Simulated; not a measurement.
## Run report: Zr$_{3}$Ti$_{2}$C$_{5}$ (charge +1), single-point calculation

Zr$_{3}$Ti$_{2}$C$_{5}$ (10 atoms in the cell, total charge +1), computed with DFT, PBE, plane waves, PAW, Ueff = 6 eV on Ti d, no spin polarisation.

The structure was made by a generator, so it may or may not be a known phase. Figures and captions count atoms from 1; the log counts them from 0 in places.

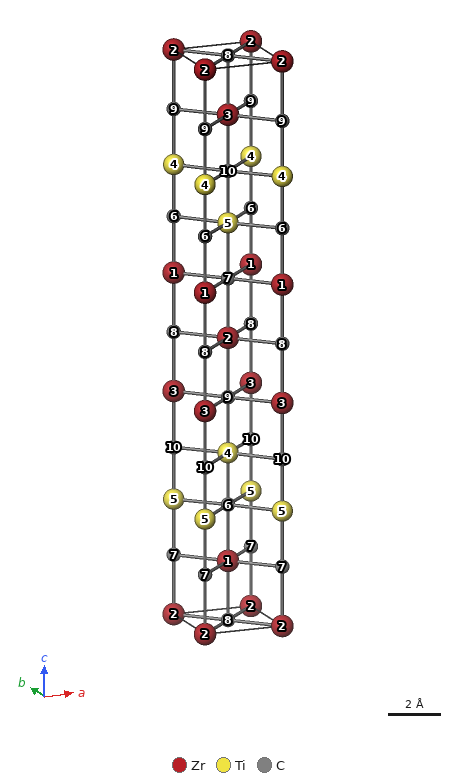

*The structure as given in the input (ball-and-stick view of the cell 2 times as large as that of the calculation, set on its symmetry axes, seen slightly off an axis; atoms are numbered from 1 in the order of the input). An atom can appear more than once, as a periodic image.*

Near neighbours in the periodic cell (some may lie outside the picture): Zr has 6 C at 2.27 to 2.40 Å; Ti has 6 C at 2.09 to 2.30 Å; C has 5 Ti at 2.09 to 2.30 Å and 1 Zr at 2.27 Å; C has 1 Ti at 2.24 Å and 5 Zr at 2.30 to 2.40 Å; C has 6 Zr at 2.30 to 2.39 Å.

### The input
```yaml
crystal:
  lattice:
    - [-1.6236683564, 1.6236683564, 11.3864471265]
    - [1.6236683564, -1.6236683564, 11.3864471265]
    - [1.6236683564, 1.6236683564, -11.3864471265]
  atoms:
    - { symbol: Zr, position: [0.6048847033, 0.6048847033, 0.0] }
    - { symbol: Zr, position: [0.0, 0.0, 0.0] }
    - { symbol: Zr, position: [0.3951152967, 0.3951152967, 0.0] }
    - { symbol: Ti, position: [0.796364174, 0.796364174, 0.0] }
    - { symbol: Ti, position: [0.203635826, 0.203635826, 0.0] }
    - { symbol: C, position: [0.7046286471, 0.7046286471, 0.0] }
    - { symbol: C, position: [0.1052948202, 0.1052948202, 0.0] }
    - { symbol: C, position: [0.5, 0.5, 0.0] }
    - { symbol: C, position: [0.8947051798, 0.8947051798, 0.0] }
    - { symbol: C, position: [0.2953713529, 0.2953713529, 0.0] }
kpoints:
  mp_grid: { grid: [16, 16, 16] }
hamiltonian:
  xc: pbe
  hubbard: { sites: [{ species: Ti, l: d, u_eff: 6.0 }], double_counting: fll }
scf:
  occupations: { method: gaussian, width: 0.1 }
output:
  forces: true
  eigenvalues: true
  stress: true
total_charge: 1
accuracy: medium
```

Run on 4 threads of Intel Xeon @ 2.50GHz (Skylake/Cascade Lake), 189 GiB of memory available, shared host.

Run as:
```bash
dft run input.yaml --threads 4 --pin off --max-ram 8192MiB --backend cpu --events-out ev --progress --plain --runs-dir out
```

### The program's output
```
basis.fft_grid_basis auto: the FFT boxes are laid along the combinations [[1, 0, 1], [0, 1, 1], [0, 0, 1]] of the cell's own vectors, 3.247, 3.247 and 11.616 Å long. The dense box has 24×24×80 points. Along the cell's own vectors, as sized, it would have 80×80×80, 11.11 times as many. Of the 16 symmetry operations that the crystal satisfies within crystal.symmetry.tolerance (time reversal apart; of a slab, those that keep its plane) the dense box along the cell's own vectors carries 16, and the one as laid loses 12 of those. basis.fft_grid_basis: typed keeps the cell's own vectors: state it where this run's energies or levels are differenced outside the engine with another run's, or held beside a run that keeps those vectors.
Zr: projections on atomic orbitals take those of the free atom [Ar 3d10] 4s2 4p6 4d2 5s2, of charge +0.00 (hamiltonian.pseudopotentials.projection_atoms); the dataset's partial waves leave at most 4.4e-6 of an orbital's norm unspanned inside its sphere
Ti: projections on atomic orbitals take those of the free atom [Ne] 3s2 3p6 3d2 4s2, of charge +0.00 (hamiltonian.pseudopotentials.projection_atoms); the dataset's partial waves leave at most 4.1e-7 of an orbital's norm unspanned inside its sphere
C: projections on atomic orbitals take those of the free atom [He] 2s2 2p2, of charge +0.00 (hamiltonian.pseudopotentials.projection_atoms); the dataset's partial waves leave at most 3.7e-9 of an orbital's norm unspanned inside its sphere
Engine: dft, x86_64-unknown-linux-gnu
Pseudopotentials: kind: paw
Pseudopotential: Zr, paw, valence charge 12, recommended cutoff 420 eV (normal), Zr.paw
Pseudopotential: Ti, paw, valence charge 12, recommended cutoff 420 eV (normal), Ti.paw
Pseudopotential: C, paw, valence charge 4, recommended cutoff 420 eV (normal), C.paw
Functional definition: PBE
  parameter kappa = 0.804
  parameter beta = 0.06672455060314922
  exchange = pbe_x(kappa = kappa, mu = beta*pi^2/3)
  correlation = pbe_c(beta = beta)
Crystal: 10 atoms, lattice volume = 120.072 Å³
Basis set: ecut = 420 eV, 2339 PW (Γ), FFT grids on a1+a3, a2+a3, a3, exchange–correlation on 48×48×160 points (8 copies of the dense FFT grid, shifted against one another)
Bands: 50, of which v1, the nominal top of the filled ones, is band 40 counted from 1 (39 counted from 0)
Symmetry: 16 space group operations
Space group: I4/mmm (ITA 139), of the structure as read, at distance tolerance 4.9e-5 Å
k-points: 349 of 4096
Non-local potential: Zr, projectors of the file, l = 0: 3, l = 1: 2, l = 2: 2, l = 3: 2
Non-local potential: Ti, projectors of the file, l = 0: 3, l = 1: 2, l = 2: 3, l = 3: 1
Non-local potential: C, projectors of the file, l = 0: 2, l = 1: 2, l = 2: 1
PAW form: soft (Blöchl's): semilocal exchange-correlation on the pseudo side does not see the compensation charge
PAW one-centre angular grid: Zr, 590 points (default); XC on 64 Gauss nodes
PAW one-centre angular grid: Ti, 590 points (default); XC on 64 Gauss nodes
PAW one-centre angular grid: C, 110 points (default); XC on 64 Gauss nodes
Initial density: superposition of atomic densities (chi_scale 0.1, normalization cell, long waves of neutral atoms scaled as one to the charged cell's electrons under a Hubbard term (reshape's long-wave potential 1.10 eV rms, cloud 2.51 Å wide))
Initial wavefunctions: pseudopotential atomic-orbital guess
Functional: x = pbe(κ = 0.804, μ = 0.2195149727645171), c = pbe(β = 0.06672455060314922)
SCF iter   1: F=—  HF=-18821.988206 eV  |F-HF|=—  |Δ(HF+E_count)|=         —  Δρ=1.20e-1  dr2=3.01e1  ethr=3.10e-3  ⟨swp⟩=4.1  Hψ=59327  notcnv=0  defer=1
preconditioner: auto → Kerker (q_TF=auto, 2.544 Å⁻¹)  [metal: Δε(μ)=0.005 eV  Ē_g=14.672 eV  σ=0.100 eV  W_gap=0.03  n_scr=32 (ndim 8)  ℏωp=25.6 eV  f_vac=0.000  D(μ)=2.98/eV (n_scr^D=22)]
SCF iter   2: F=—  HF=-18816.716772 eV  |F-HF|=—  |Δ(HF+E_count)|=    5.27e0  Δρ=3.41e-2  dr2=3.56e0  ethr=3.10e-3  ⟨swp⟩=3.8  Hψ=41870  notcnv=0  defer=1344
SCF iter   3: F=—  HF=-18816.808487 eV  |F-HF|=—  |Δ(HF+E_count)|=   9.17e-2  Δρ=2.17e-2  dr2=6.47e-1  ethr=3.10e-3  ⟨swp⟩=3.5  Hψ=27218  notcnv=0  defer=1336
SCF iter   4: F=—  HF=-18816.988472 eV  |F-HF|=—  |Δ(HF+E_count)|=   1.80e-1  Δρ=6.99e-3  dr2=1.17e-1  ethr=8.20e-4  ⟨swp⟩=3.6  Hψ=37562  notcnv=0  defer=1321
SCF iter   5: F=—  HF=-18816.985643 eV  |F-HF|=—  |Δ(HF+E_count)|=   2.83e-3  Δρ=2.23e-3  dr2=1.99e-2  ethr=1.49e-4  ⟨swp⟩=2.4  Hψ=23885  notcnv=0  defer=1314
SCF iter   6: F=—  HF=-18816.985748 eV  |F-HF|=—  |Δ(HF+E_count)|=   1.04e-4  Δρ=1.41e-3  dr2=5.12e-3  ethr=2.51e-5  ⟨swp⟩=2.1  Hψ=21398  notcnv=0  defer=1310
SCF iter   7: F=—  HF=-18816.985387 eV  |F-HF|=—  |Δ(HF+E_count)|=   3.61e-4  Δρ=4.53e-4  dr2=1.92e-3  ethr=6.48e-6  ⟨swp⟩=2.0  Hψ=22737  notcnv=0  defer=1310
SCF iter   8: F=—  HF=-18816.985275 eV  |F-HF|=—  |Δ(HF+E_count)|=   1.11e-4  Δρ=1.13e-4  dr2=7.71e-5  ethr=2.43e-6  ⟨swp⟩=1.3  Hψ=16478  notcnv=0  defer=1309
SCF iter   9: F=—  HF=-18816.985280 eV  |F-HF|=—  |Δ(HF+E_count)|=   4.25e-6  Δρ=3.72e-5  dr2=2.99e-6  ethr=9.76e-8  ⟨swp⟩=2.0  Hψ=21889  notcnv=0  defer=1309
SCF iter  10: F=—  HF=-18816.985280 eV  |F-HF|=—  |Δ(HF+E_count)|=   9.31e-8  Δρ=2.11e-5  dr2=7.99e-7  ethr=3.78e-9  ⟨swp⟩=2.0  Hψ=22606  notcnv=0  defer=1309
SCF iter  11: F=-18816.985279 eV  HF=-18816.985280 eV  |F-HF|=4.31e-8  |Δ(HF+E_count)|=   9.63e-8  Δρ=6.97e-6  dr2=7.30e-8  ethr=1.27e-10  ⟨swp⟩=12.5  Hψ=90470  notcnv=0
SCF 1 converged in 11 iterations: F = -18816.985279 eV  dr2 = 7.30e-8
  greatest PAW one-centre occupation: 0.999 electrons in one spin orbital (limit 2), on the Ti atom at site 4 (counted from 0), in its partial waves of l = 0
```

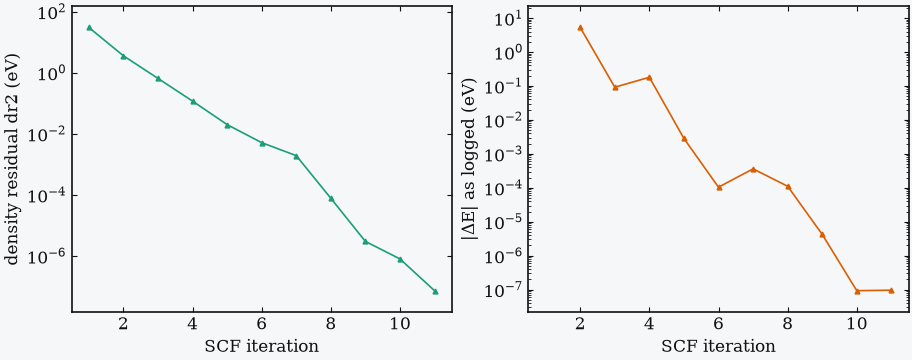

*Convergence of the self-consistent field: density residual dr2 and size of the energy change against the SCF iteration.*

The residual falls at every step.

```
SCF converged after 11 iterations
Free energy (F): -18816.985279 eV
Harris-Foulkes:  -18816.985280 eV  (|F-HF|=4.31e-8)
Internal energy: -18816.973467 eV  (E = F + TS)
E sigma→0 (E₀):  -18816.979373 eV
Entropy (-TS):   -0.011812 eV (-1.181 meV/atom)
Fermi energy:    14.283210 eV
--- Per-component energies (eV) ---
  E_band       = -404.049691
  E_kinetic    = 1968.162646
  E_local      = -3479.204187  (includes V_loc(G=0)·N_el)
  E_nonlocal   = 370.591074
  E_hartree    = 1220.796529
  E_xc         = -918.057066
  E_vxc        = -1111.842795  (∫ρ·V_xc dr)
  E_hubbard    = 9.862199  (on-site DFT+U / exact-exchange correction)
  E_vhub       = 5.595618  (the Hubbard potential's part of the band-sum identity)
  E_paw        = -11441.166640  (= ΣΔE_a)
  E_vpaw       = -598.949769  (= ΣTr[D̂ρ^β])
  E_aug_tail   = 0.000360  (compensation charges beyond the density's cutoff)
  E_ewald      = -6547.958381
  E_smearing   = -0.011812  (= −TS)
  E_closure    = -0.000000  (closes the sum)
  E_deformation_potential = 24.502497  (in the stress; not in F)
  Σ components = -18816.985279   (vs F -18816.985279, Δ=0.00e0)
--- Forces (eV/Å), atoms counted from 1 ---
  atom   1  Zr     0.00000000     0.00000000    -0.31788953
  atom   2  Zr    -0.00000000     0.00000000     0.00000000
  atom   3  Zr     0.00000000     0.00000000     0.31788953
  atom   4  Ti     0.00000000     0.00000000     0.48219459
  atom   5  Ti     0.00000000     0.00000000    -0.48219459
  atom   6  C     -0.00000000     0.00000000     0.07221029
  atom   7  C      0.00000000     0.00000000     0.06776711
  atom   8  C      0.00000000     0.00000000    -0.00000000
  atom   9  C     -0.00000000     0.00000000    -0.06776711
  atom  10  C      0.00000000     0.00000000    -0.07221029
  max |Σ_I F_I| component: 6.94e-17 eV/Å
--- Stress (GPa, compression-positive) ---
       14.524563       0.000000       0.000000
        0.000000      14.524563       0.000000
        0.000000       0.000000      13.963060
  P = ⅓ Tr σ = 14.3374 GPa (143.374 kbar)
--- Band table (eV; the first three rows and the last of 349) ---
  k-point 0: bands = ["-43.6072", "-43.5710", "-33.0740", "-32.9545", "-32.9332", "-19.8023", "-19.8023", "-19.7515", "-19.7308", "-19.7308", "-19.6022", "-11.4905", "-11.1902", "-11.0059", "-11.0059", "-10.9285", "-10.8591", "-10.8591", "-10.7937", "-10.7937", "2.9581", "4.0990", "4.1060", "4.6101", "4.9111", "11.4972", "11.7417", "11.9251", "12.0530", "13.3980", "14.0093", "14.0093", "14.0102", "14.4725", "14.4725", "14.8229", "14.8229", "14.9370", "14.9370", "15.0771", "15.4827", "15.8570", "15.8889", "15.9103", "15.9103", "16.1966", "16.1966", "16.3908", "16.4246", "16.6061"]
  k-point 1: bands = ["-43.6056", "-43.5708", "-33.0692", "-32.9507", "-32.9308", "-19.8066", "-19.8056", "-19.7652", "-19.7339", "-19.7211", "-19.6018", "-11.4807", "-11.2101", "-11.0262", "-10.9982", "-10.9641", "-10.8772", "-10.8464", "-10.8214", "-10.8094", "3.0631", "4.2123", "4.2190", "4.7162", "4.9792", "11.5108", "11.6872", "11.8589", "11.9932", "13.1967", "13.4418", "13.6346", "13.9134", "13.9270", "14.0472", "14.2603", "14.3734", "14.7304", "15.1863", "15.2971", "15.3749", "15.3750", "15.8920", "16.0156", "16.0775", "16.1779", "16.6879", "16.8407", "16.9929", "17.0063"]
  k-point 2: bands = ["-43.6009", "-43.5703", "-33.0556", "-32.9400", "-32.9238", "-19.8191", "-19.8136", "-19.7904", "-19.7431", "-19.7072", "-19.6019", "-11.4547", "-11.2564", "-11.0837", "-11.0285", "-10.9904", "-10.9286", "-10.8916", "-10.8541", "-10.8434", "3.3566", "4.5197", "4.5316", "4.9958", "5.1609", "11.5116", "11.5234", "11.6761", "11.8175", "12.8542", "12.8938", "12.9654", "13.0111", "13.2327", "13.3156", "13.3311", "13.4760", "13.5103", "14.9197", "14.9330", "15.6924", "16.2080", "16.2096", "16.3081", "16.6593", "16.7506", "17.1496", "17.6252", "17.7206", "17.7326"]
  k-point 348: bands = ["-43.6072", "-43.5710", "-33.0740", "-32.9542", "-32.9334", "-19.8023", "-19.8023", "-19.7515", "-19.7308", "-19.7308", "-19.6022", "-11.4910", "-11.1890", "-11.0059", "-11.0059", "-10.9292", "-10.8591", "-10.8591", "-10.7937", "-10.7937", "3.0787", "3.5896", "4.5765", "4.5864", "4.8824", "11.1267", "11.1897", "12.2714", "13.3772", "13.6759", "13.8709", "13.9907", "13.9907", "14.1081", "14.5034", "14.5034", "14.8199", "14.9554", "14.9554", "15.0990", "15.0990", "15.1530", "15.1530", "15.7445", "15.8893", "16.4236", "16.5215", "17.2029", "17.2029", "17.5468"]
Occupation matrices written to [file]
```

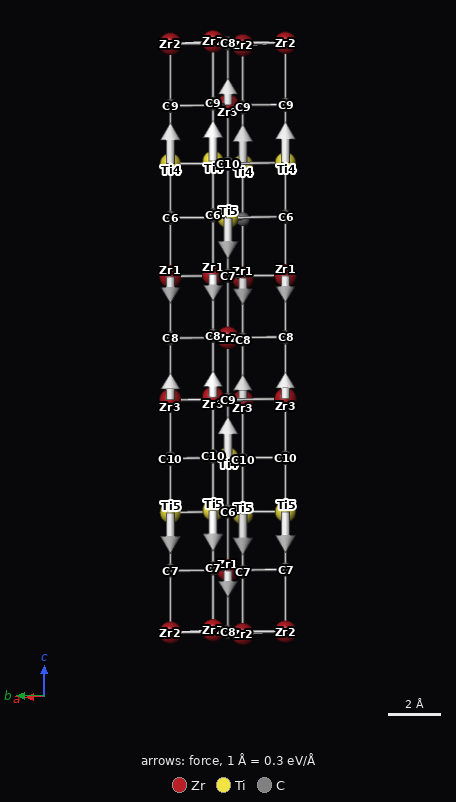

*Forces on the atoms as white arrows (ball-and-stick view of the cell 2 times as large as that of the calculation, set on its symmetry axes, seen at an oblique angle; atoms are numbered from 1 in the order of the input).*

The largest act on Ti4, Ti5 (0.48 eV/Å); Zr1, Zr3 (0.32 eV/Å). The geometry is not a stationary point of this energy.

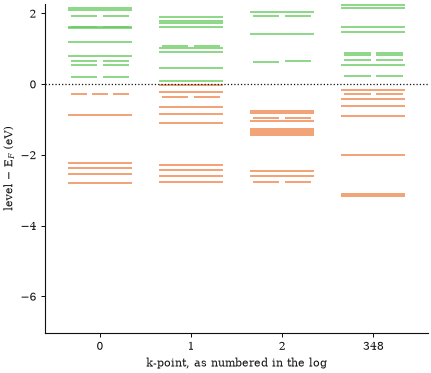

*Kohn–Sham levels near the Fermi level (dotted) at the few k-points that the log prints; levels within 0.02 eV of each other stand side by side.*

The system is metallic on the full mesh.

### Results in brief

| quantity | value |
| --- | --- |
| outcome | converged |
| space group (tolerance 0.01 Å) | I4/mmm (139) |
| electrons treated | 79 |
| free energy | −18816.9853 eV |
| Fermi energy | 14.283 eV |
| gap on the k-point mesh | none (metallic) |
| pressure | 14.34 GPa |
| largest force (length of the vector) | 0.482 eV/Å |
| wall time | 2.1 min (CPU time 8 min) |
| peak memory | 3.3 GiB |

### Notes

Settings chosen away from the usual ones: total_charge set to 1; accuracy set to medium; hamiltonian.hubbard set to {"sites": [{"species": "Ti", "l": "d", "u_eff": 6.0}], "double_counting": "fll"}; basis.ecutwfc removed. The cell is charged and computed with a neutralising background, so its energy and pressure depend on the cell and aren't those of a real crystal.
